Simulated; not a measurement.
# HfC: reflectivity from infrared to ultraviolet

HfC, cubic, space group Fm3̄m (No. 225); a = 4.650 Å. The program computed the response with PBE, for independent particles, on a mesh of 16 × 16 × 16 k-points. The carriers enter as a Drude term with a damping of 0.05 eV, which is set by hand.

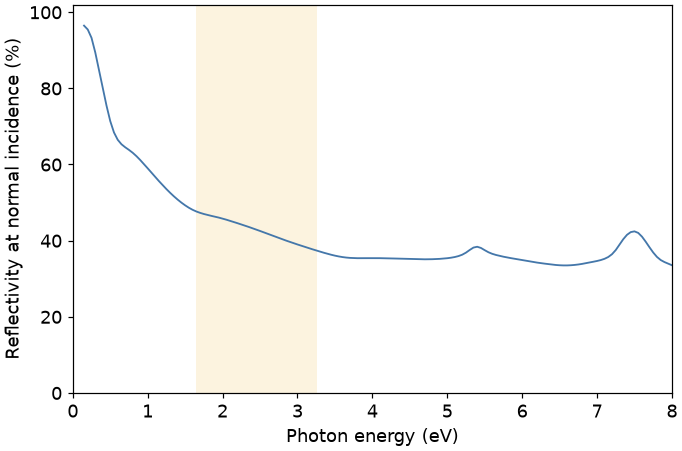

At 0.5 eV the metal reflects 71 % of the light. Within the visible range (shaded) the value runs between 37 and 48 %. Reflectivity falls under one half at 1.4 eV. The carriers alone would have a plasma energy of 3.6 eV; transitions between bands shape the curve as well.

Local fields are left out. Spin–orbit coupling, sizeable for Hf, isn't included.

Cost of the run (SCF and optical response, PBE, HfC, 2 atoms, k-mesh 12×12×12, cutoff 420 eV, dense mesh 16×16×16): 19 s of wall time on 4 threads of Arm Neoverse V2, shared host.
